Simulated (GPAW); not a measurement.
# Band structure of MoS₂

A single layer of MoS₂ with a hexagonal cell, 3.1 Å from its lowest to its highest nuclei, a = 3.169 Å in the plane. The bands below were calculated in GPAW with the PBE functional (a plane-wave cutoff of 450 eV). Dots are the computed points. Zero is the top of the valence band.

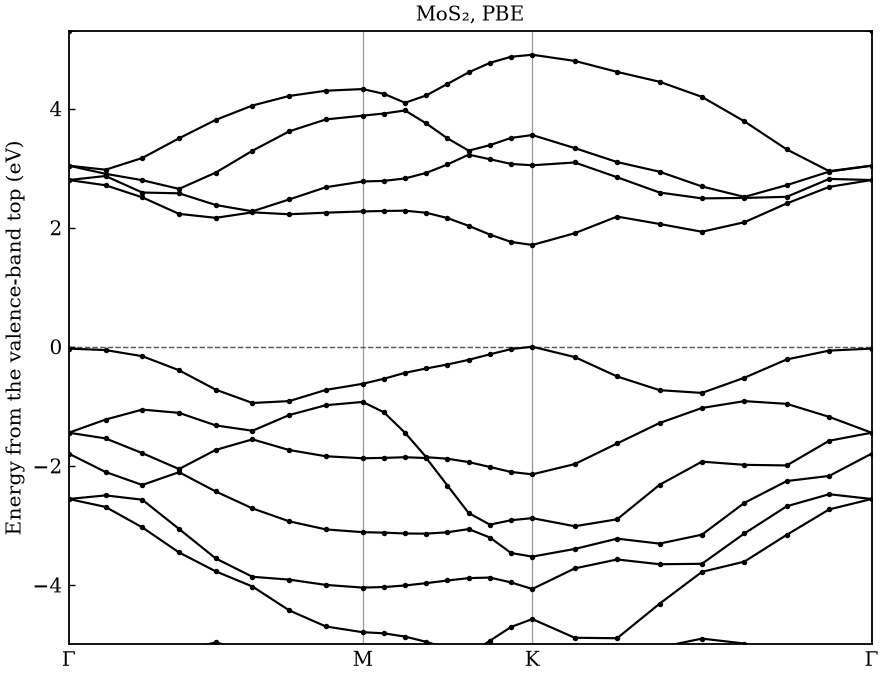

Both band edges lie at K on this path. The gap is 1.71 eV and direct on this path, to within 0.01 eV. PBE as a rule gives too small a gap, so the measured one is probably larger. The run leaves out spin–orbit coupling, which splits some of these bands by up to a few tenths of an eV.

Measured cost of this study's runs, whether or not they are used above (GPAW, PBE, MoS2, 3 atoms, cutoff 450 eV), all on 4 MPI ranks of Arm Neoverse N1, shared host:

| run | k-mesh | wall time |
| --- | --- | --- |
| SCF | 12×12×1 | 12 s |
| bands | – | 14 s |

Each time is that of one step. Some steps read the files of earlier runs, which need not all be listed here.
